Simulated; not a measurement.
## Single-point calculation, with input and output: Ca₃P₂

The run: single-point calculation of Ca₃P₂ (5 atoms in the cell). Method and program: DFT LDA, scalar-relativistic, plane waves, PAW, spin-polarised.

The structure derives from a Materials Project entry. It belongs to a series of runs on one base structure; here: as before, with the keys of group mixing set back to the reference's. Figures and captions count atoms from 1; the log counts them from 0 in places.

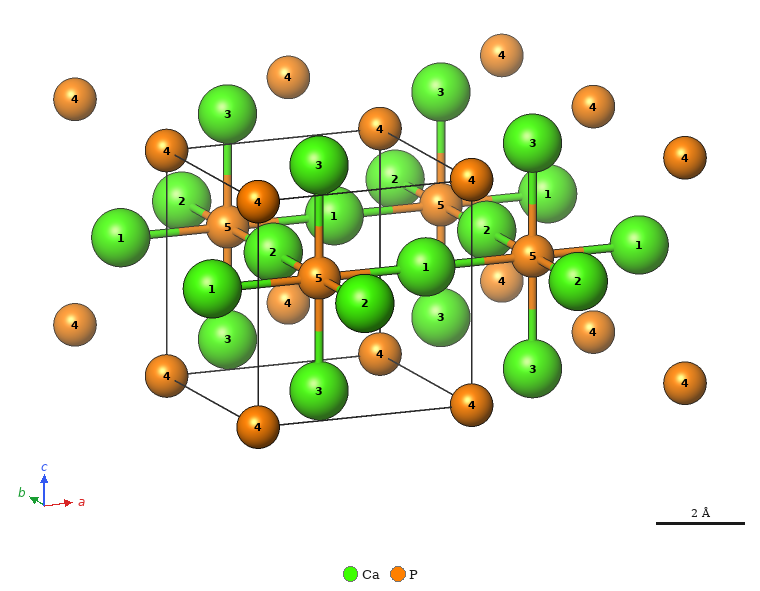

*The input geometry (ball-and-stick view of the cell of the calculation, repeated 2 × 2 × 1, seen slightly off an axis; atoms are numbered from 1 in the order of the input).*

**Input file**
```yaml
crystal:
  lattice:
    - [5.31, 0.0, 0.0]
    - [0.0, 5.31, 0.0]
    - [0.0, 0.0, 5.31]
  atoms:
    - { symbol: Ca, position: [0.0, 0.5, 0.5] }
    - { symbol: Ca, position: [0.5, 0.0, 0.5] }
    - { symbol: Ca, position: [0.5, 0.5, 0.0] }
    - { symbol: P, position: [0.0, 0.0, 0.0] }
    - { symbol: P, position: [0.5, 0.5, 0.5], spin: -5.0 }
basis: {}
kpoints:
  mp_grid: { kspacing: 1.0 }
hamiltonian:
  xc: pw92
scf:
  occupations: { method: gaussian, width: 0.1 }
  lower_state_search: "off"
  convergence: { dr2_threshold: "1e-7 eV" }
  max_iter: 69
output:
  forces: true
  stress: true
  eigenvalues: true
  populations: true
magnetization:
  spin_polarized: true
```

Launch command:
```bash
dft run input.yaml --threads 1 --pin off --max-ram 1331MiB --backend cpu --events-out ev --progress --plain --runs-dir out
```

**The program's output**
```
Warning: output.stress: scf.convergence.dr2_threshold = 1e-7 eV (the SCF's general default) is looser than the 5e-10 eV advised for a printed stress (1e-10 eV for each atom of the cell: 5). What an SCF threshold leaves in a stress goes as its square root, and in the free energy as the threshold itself, and one threshold admits the most on a small cell: of the crystals measured, under no hybrid functional and no lock of the moments, on runs that ended without the residual-converged pass, on stresses that held no estimate of that error, the worst erred by over 100 MPa in a component at 1e-7 eV an atom and by under 5 at 1e-10. Set scf.convergence.dr2_threshold to 5e-10 eV or tighter. The threshold is an SCF's pass mark: one that does not reach it within its budget of iterations ends unconverged, or closes short of it on a stop that the run arms, and scf.convergence.dr2_threshold's page says what that costs each kind of run
Engine: dft, x86_64-unknown-linux-gnu
Pseudopotentials: kind: paw
Pseudopotential: Ca, paw, valence charge 10, recommended cutoff 420 eV (normal), Ca.paw
Pseudopotential: P, paw, valence charge 5, recommended cutoff 420 eV (normal), P.paw
Functional definition: SPW92
  exchange = slater_x
  correlation = pw_c
Crystal: 5 atoms, lattice volume = 149.721 Å³
Basis set: ecut = 420 eV, 2945 PW (Γ)
Bands: 28, of which v1, the nominal top of the filled ones, is band 20 counted from 1 (19 counted from 0)
Symmetry: 48 space group operations
Space group: Pm-3m (ITA 221), of the structure as read, at distance tolerance 5.3e-5 Å
Magnetic group: BNS 221.92 (UNI 1594), of the structure as read, at distance tolerance 5.3e-5 Å
k-points: 4 of 8
Non-local potential: Ca, projectors of the file, l = 0: 3, l = 1: 2, l = 2: 2
Non-local potential: P, projectors of the file, l = 0: 2, l = 1: 2, l = 2: 2
PAW form: soft (Blöchl's): semilocal exchange-correlation on the pseudo side does not see the compensation charge
PAW frozen core: Ca, regenerated for the run's functional, and the local potential with it (the file was generated under x = pbe(κ = 0.804, μ = 0.2195149727645171), c = pbe(β = 0.06672455060314922))
PAW frozen core: P, regenerated for the run's functional, and the local potential with it (the file was generated under x = pbe(κ = 0.804, μ = 0.2195149727645171), c = pbe(β = 0.06672455060314922))
PAW one-centre angular grid: Ca, 110 points (default); XC on 64 Gauss nodes
PAW one-centre angular grid: P, 110 points (default); XC on 64 Gauss nodes
Initial density: superposition of atomic densities (chi_scale 0.1, normalization cell, long waves kept (reshape's long-wave potential 0.01 eV rms))
Starting moments: Σ|m| = 5 μB on 1 of 5 sites
Initial wavefunctions: pseudopotential atomic-orbital guess
Functional: x = slater, c = lda
SCF iter   1: F=—  HF=-6769.814161 eV  |F-HF|=—  |Δ(HF+E_count)|=         —  Δρ=5.14e-2 (↑5.14e-2 ↓3.99e-2)  dr2=5.81e0  dr2_m=2.52e0  M=-0.748 μB ∫|m|=0.971 μB  β_m=0.30  ethr=3.10e-3  ⟨swp⟩=15.2  Hψ=1615  notcnv=0
preconditioner: auto → Kerker (q_TF=auto, 2.190 Å⁻¹)  [metal: Δε(μ)=0.087 eV  Ē_g=5.114 eV  σ=0.100 eV  W_gap=0.41  n_scr=26 (ndim 8)  ℏωp=11.8 eV  f_vac=0.000  D(μ)=3.60/eV (n_scr^D=26)]
spin=Collinear: Kerker preconditioning applied to the charge; magnetization (m = ρ↑ − ρ↓) channel mixes plain (no charge-response kernel on spin).
SCF iter   2: F=—  HF=-6771.333109 eV  |F-HF|=—  |Δ(HF+E_count)|=    1.52e0  Δρ=3.91e-2 (↑3.91e-2 ↓2.76e-2)  dr2=1.76e0  dr2_m=1.44e0  M=-0.444 μB ∫|m|=0.686 μB  β_m=0.30  ethr=3.10e-3  ⟨swp⟩=2.8  Hψ=402  notcnv=0  defer=11
preconditioner: auto → Resta (q_TF=auto, 2.190 Å⁻¹)  ε∞=5.4  [insulator: Δε(μ)=0.195 eV  Ē_g=5.674 eV  σ=0.100 eV  W_gap=0.67  n_scr=26 (ndim 8)  ℏωp=11.9 eV  f_vac=0.000  D(μ)=4.27/eV (n_scr^D=26)  ε∞_Penn≈5.4]
spin=Collinear: Resta preconditioning applied to the charge; magnetization (m = ρ↑ − ρ↓) channel mixes plain (no charge-response kernel on spin).
SCF iter   3: F=—  HF=-6772.039713 eV  |F-HF|=—  |Δ(HF+E_count)|=   7.07e-1  Δρ=2.79e-2 (↑2.79e-2 ↓2.15e-2)  dr2=6.40e-1  dr2_m=7.99e-1  M=-0.233 μB ∫|m|=0.531 μB  β_m=0.30  ethr=3.10e-3  ⟨swp⟩=2.2  Hψ=330  notcnv=0  defer=13
SCF iter   4: F=—  HF=-6772.387918 eV  |F-HF|=—  |Δ(HF+E_count)|=   3.48e-1  Δρ=1.93e-2 (↑1.60e-2 ↓1.93e-2)  dr2=6.81e-2  dr2_m=4.18e-1  M=-0.241 μB ∫|m|=0.479 μB  β_m=0.30  ethr=1.60e-3  ⟨swp⟩=3.1  Hψ=366  notcnv=0  defer=13
SCF iter   5: F=—  HF=-6772.625461 eV  |F-HF|=—  |Δ(HF+E_count)|=   2.38e-1  Δρ=1.43e-2 (↑1.43e-2 ↓1.22e-2)  dr2=6.87e-2  dr2_m=2.37e-1  M=-0.174 μB ∫|m|=0.355 μB  β_m=0.30  ethr=1.70e-4  ⟨swp⟩=2.2  Hψ=405  notcnv=0  defer=14
SCF iter   6: F=—  HF=-6772.744213 eV  |F-HF|=—  |Δ(HF+E_count)|=   1.19e-1  Δρ=9.90e-3 (↑9.90e-3 ↓9.44e-3)  dr2=4.05e-3  dr2_m=1.28e-1  M=-0.158 μB ∫|m|=0.297 μB  β_m=0.30  ethr=1.70e-4  ⟨swp⟩=1.9  Hψ=262  notcnv=0  defer=14
SCF iter   7: F=—  HF=-6772.816801 eV  |F-HF|=—  |Δ(HF+E_count)|=   7.26e-2  Δρ=7.58e-3 (↑7.58e-3 ↓6.85e-3)  dr2=3.80e-3  dr2_m=7.13e-2  M=-0.130 μB ∫|m|=0.241 μB  β_m=0.30  ethr=1.01e-5  ⟨swp⟩=2.5  Hψ=356  notcnv=0  defer=14
SCF iter   8: F=—  HF=-6772.855580 eV  |F-HF|=—  |Δ(HF+E_count)|=   3.88e-2  Δρ=5.54e-3 (↑5.18e-3 ↓5.54e-3)  dr2=7.56e-4  dr2_m=3.94e-2  M=-0.119 μB ∫|m|=0.206 μB  β_m=0.30  ethr=9.51e-6  ⟨swp⟩=2.6  Hψ=290  notcnv=0  defer=14
Mixer restart at iter 8: flushing history
spin-set hold released at iteration 8 (site moments contracting): the magnetisation degrees of freedom join the quasi-Newton model from the next iteration; the mixer history was flushed
SCF iter   9: F=—  HF=-6772.877071 eV  |F-HF|=—  |Δ(HF+E_count)|=   2.15e-2  Δρ=4.09e-3 (↑3.98e-3 ↓4.09e-3)  dr2=1.32e-4  dr2_m=2.23e-2  M=-0.099 μB ∫|m|=0.169 μB  β_m=0.65  ethr=1.89e-6  ⟨swp⟩=2.5  Hψ=287  notcnv=0  defer=14
SCF iter  10: F=—  HF=-6772.905139 eV  |F-HF|=—  |Δ(HF+E_count)|=   2.81e-2  Δρ=4.05e-4 (↑1.94e-4 ↓4.05e-4)  dr2=1.94e-4  dr2_m=1.19e-4  M=-0.030 μB ∫|m|=0.045 μB  β_m=0.63  ethr=3.30e-7  ⟨swp⟩=4.0  Hψ=462  notcnv=0  defer=14
SCF iter  11: F=—  HF=-6772.905270 eV  |F-HF|=—  |Δ(HF+E_count)|=   1.30e-4  Δρ=2.12e-4 (↑2.12e-4 ↓1.86e-4)  dr2=1.14e-5  dr2_m=5.37e-5  M=-0.021 μB ∫|m|=0.030 μB  β_m=0.82  ethr=3.30e-7  ⟨swp⟩=2.0  Hψ=304  notcnv=0  defer=14
SCF iter  12: F=—  HF=-6772.905380 eV  |F-HF|=—  |Δ(HF+E_count)|=   1.10e-4  Δρ=1.16e-4 (↑9.70e-5 ↓1.16e-4)  dr2=4.71e-6  dr2_m=1.52e-5  M=-0.012 μB ∫|m|=0.017 μB  β_m=0.91  ethr=2.86e-8  ⟨swp⟩=2.9  Hψ=311  notcnv=0  defer=14
SCF iter  13: F=—  HF=-6772.905421 eV  |F-HF|=—  |Δ(HF+E_count)|=   4.05e-5  Δρ=2.57e-5 (↑2.57e-5 ↓2.08e-5)  dr2=1.23e-7  dr2_m=7.34e-7  M=-0.002 μB ∫|m|=0.003 μB  β_m=0.95  ethr=1.18e-8  ⟨swp⟩=3.2  Hψ=334  notcnv=0  defer=14
iter 14 did not close the SCF: its close was put off for a magnetic moment that had not settled (scf_convergence_deferred on its scf_iter line)
SCF iter  14: F=-6772.905422 eV  HF=-6772.905422 eV  |F-HF|=4.09e-10  |Δ(HF+E_count)|=   1.85e-6  Δρ=3.01e-6 (↑2.18e-6 ↓3.01e-6)  dr2=1.47e-8  dr2_m=7.64e-9  M=-0.000 μB ∫|m|=0.000 μB  β_m=0.98  ethr=2.50e-10  ⟨swp⟩=15.4  Hψ=1349  notcnv=0
SCF iter  15: F=-6772.905422 eV  HF=-6772.905422 eV  |F-HF|=2.65e-10  |Δ(HF+E_count)|=   1.34e-8  Δρ=3.29e-7 (↑3.29e-7 ↓3.25e-7)  dr2=7.66e-10  dr2_m=2.71e-11  M=-0.000 μB ∫|m|=0.000 μB  ethr=3.67e-11  ⟨swp⟩=1.9  Hψ=650  notcnv=0
WARN: the starting moments were not kept: the SCF closed with an absolute magnetisation of 1.4e-5 μB, where they sum to 5 μB in size (1 site). That is at most 0.1 of that sum. Measured as dr2_m measures the in/out step, that magnetisation stands 4.9e-12 eV from none, at or under the dr2_threshold of 1.0e-7 eV: it is no larger than a step whose dr2_m would equal this threshold. The system may hold no moment; this SCF shows only that its start led to no more than that. To try another start: raise the starting moments (crystal.atoms[].spin, magnetization.per_species, magnetization.initial_magnetization, or on a non-collinear deck that types none of these the spinor_matrix: blocks that start its atoms; where the total moment is fixed, keep their sum and leave initial_magnetization as it is; typed ones take the place of any that the run laid by itself, positive ones on a crystal's lanthanoids without a Hubbard term where scf.initial_density.shell_occupations: [] is typed) or, if the notice of its spin-set hold's release reads "site moments contracting" or "site moments show no strong build", lengthen the hold (scf.mixing.spin_hold: { on: { confirm: 4 } }). Each may lead to a state that holds a moment. A second SCF, from the converged charge density, with the starting moments and any scf.initial_density.shell_occupations laid on it anew, would have followed, and was not run: the deck does not ask for one (magnetization.retry_lost_moments is false, the default). To let it run, set magnetization.retry_lost_moments: true and run the deck again, where that key's refused combinations let it; where memory then withholds it, that run's warning says so.
SCF 1 converged in 15 iterations: F = -6772.905422 eV  dr2 = 7.66e-10
  greatest PAW one-centre occupation: 0.996 electrons in one spin orbital (limit 2), on the Ca atom at site 0 (counted from 0), in its partial waves of l = 0
```

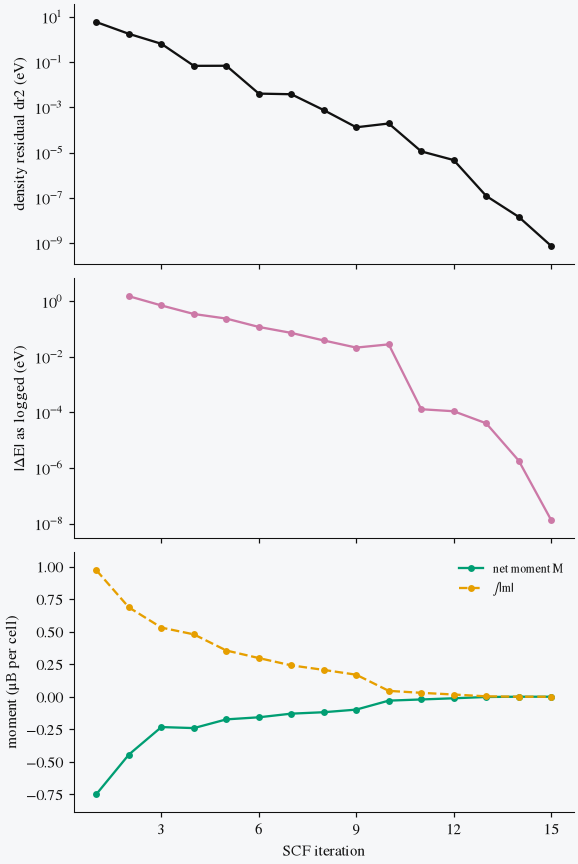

*Convergence of the self-consistent field: density residual dr2, size of the energy change and magnetic moment against the SCF iteration.*

The residual falls almost steadily, with no more than small rises. The net moment goes from −0.7 to 0.0 μB per cell, and ∫|m| falls to zero.

```
SCF converged after 15 iterations
Magnetization: -0.0000 μB (20.0000 up, 20.0000 down)
Absolute magnetization: 0.0000 μB (∫|ρ↑−ρ↓|, with the PAW one-centre terms)
Spin contamination: 0.0000 ħ² per cell (⟨S²⟩ above its minimum at these occupations)
Per-site moments (μB) at R_I (Å): [(-4.5557086081948743e-7, 1.0951875), (-4.5557086071736024e-7, 1.0951875), (-4.5557086083586904e-7, 1.0951875), (-2.715154235997483e-6, 1.548829015841484), (3.613679723919715e-7, 1.0951875)]
Free energy (F): -6772.905422 eV
Harris-Foulkes:  -6772.905422 eV  (|F-HF|=2.65e-10)
Internal energy: -6772.889712 eV  (E = F + TS)
E sigma→0 (E₀):  -6772.897567 eV
Entropy (-TS):   -0.015710 eV (-3.142 meV/atom)
Fermi energy:    5.398364 eV
--- Per-component energies (eV) ---
  E_band       = -487.823850
  E_kinetic    = 970.623422
  E_local      = -2734.532938  (includes V_loc(G=0)·N_el)
  E_nonlocal   = 271.681121
  E_hartree    = 924.123686
  E_xc         = -526.270257
  E_vxc        = -629.480984  (∫ρ·V_xc dr)
  E_paw        = -3528.872247  (= ΣΔE_a)
  E_vpaw       = -214.360836  (= ΣTr[D̂ρ^β])
  E_aug_tail   = -0.000010  (compensation charges beyond the density's cutoff)
  E_ewald      = -2150.726691
  E_core_change = 1.084200  (= ΣΔE_core)
  E_smearing   = -0.015710  (= −TS)
  E_closure    = -0.000000  (closes the sum)
  Σ components = -6772.905422   (vs F -6772.905422, Δ=0.00e0)
--- Forces (eV/Å), atoms counted from 1 ---
  atom   1  Ca     0.00000000    -0.00000000    -0.00000000
  atom   2  Ca     0.00000000     0.00000000    -0.00000000
  atom   3  Ca     0.00000000    -0.00000000     0.00000000
  atom   4  P     -0.00000000     0.00000000     0.00000000
  atom   5  P      0.00000000     0.00000000    -0.00000000
  max |Σ_I F_I| component: 7.44e-23 eV/Å
--- Stress (GPa, compression-positive) ---
       -2.087665       0.000000       0.000000
        0.000000      -2.087665       0.000000
        0.000000       0.000000      -2.087665
  P = ⅓ Tr σ = -2.0877 GPa (-20.877 kbar)
--- Band table (eV; the first three rows and the last of 8) ---
  k-point 0 ↑: bands = ["-35.5807", "-35.5528", "-35.5528", "-16.9295", "-16.9295", "-16.9295", "-16.8377", "-16.8377", "-16.8377", "-16.7577", "-16.7577", "-16.7577", "-4.7021", "-2.9086", "3.5833", "3.5833", "3.5833", "5.3088", "5.3088", "5.3088", "5.4338", "6.0809", "6.0809", "6.1932", "6.1932", "6.1932", "8.6787", "8.6787"]
  k-point 1 ↑: bands = ["-35.5714", "-35.5619", "-35.5527", "-16.8978", "-16.8978", "-16.8669", "-16.8507", "-16.8507", "-16.8410", "-16.8397", "-16.7766", "-16.7766", "-4.3355", "-2.8721", "2.3934", "3.3090", "3.5635", "3.5635", "4.5242", "4.5242", "6.4580", "6.7324", "6.9893", "7.7107", "7.7107", "7.8430", "8.2822", "8.6229"]
  k-point 2 ↑: bands = ["-35.5620", "-35.5619", "-35.5619", "-16.9431", "-16.9166", "-16.8530", "-16.8530", "-16.8505", "-16.8505", "-16.8244", "-16.7884", "-16.7357", "-3.9826", "-2.7973", "1.9363", "1.9363", "3.3568", "4.2060", "4.2060", "4.5655", "7.0264", "7.0264", "7.2106", "7.3192", "7.9560", "7.9560", "8.7022", "8.7443"]
  k-point 3 ↓: bands = ["-35.5618", "-35.5618", "-35.5618", "-17.0424", "-16.9161", "-16.9161", "-16.9161", "-16.7883", "-16.7883", "-16.7883", "-16.7355", "-16.7355", "-3.6183", "-2.7753", "2.0069", "2.0069", "2.0069", "4.0030", "4.0030", "4.0030", "7.3293", "7.3293", "7.3293", "7.6287", "8.0622", "8.0622", "8.0622", "9.2401"]
--- Löwdin populations: 5 sites ---
  site symbol       q [e]    m [muB]
     0     Ca      8.4894    -0.0000
     1     Ca      8.4894    -0.0000
     2     Ca      8.4894    -0.0000
     3      P      6.5365    -0.0000
     4      P      6.9172    -0.0000
  spilling = 0.026955 (of n_electrons = 40.000000)
```

**File populations.tsv**
```
# site	symbol	l	j	q_up	q_dn
# orbitals = lowdin
# n_electrons = 40.000000
# spilling = 0.026955
0	Ca	0_3S	-	0.995176	0.995176
0	Ca	0_4S	-	0.252429	0.252431
0	Ca	1_3P	-	2.997076	2.997076
1	Ca	0_3S	-	0.995176	0.995176
1	Ca	0_4S	-	0.252429	0.252431
1	Ca	1_3P	-	2.997076	2.997076
2	Ca	0_3S	-	0.995176	0.995176
2	Ca	0_4S	-	0.252429	0.252431
2	Ca	1_3P	-	2.997076	2.997076
3	P	0_3S	-	0.940908	0.940909
3	P	1_3P	-	2.327343	2.327345
4	P	0_3S	-	0.870236	0.870237
4	P	1_3P	-	2.588371	2.588371
```

**Results in brief**

```csv
quantity,value
outcome,converged
space group (tolerance 0.01 Å),Pm-3m (221)
electrons treated,40
free energy,−6772.9054 eV
Fermi energy,5.398 eV
gap on the k-point mesh,0.12 eV
net moment of the cell,0.00 μB
integrated absolute moment,0.00 μB
pressure,−2.09 GPa
largest force (length of the vector),under 0.001 eV/Å
hardware,"1 thread of an x86-64 CPU, shared host"
wall time,7.1 s
peak memory,0.35 GiB
```

The program warns: some starting moments were not kept; the SCF threshold is looser than advised for the printed stress.
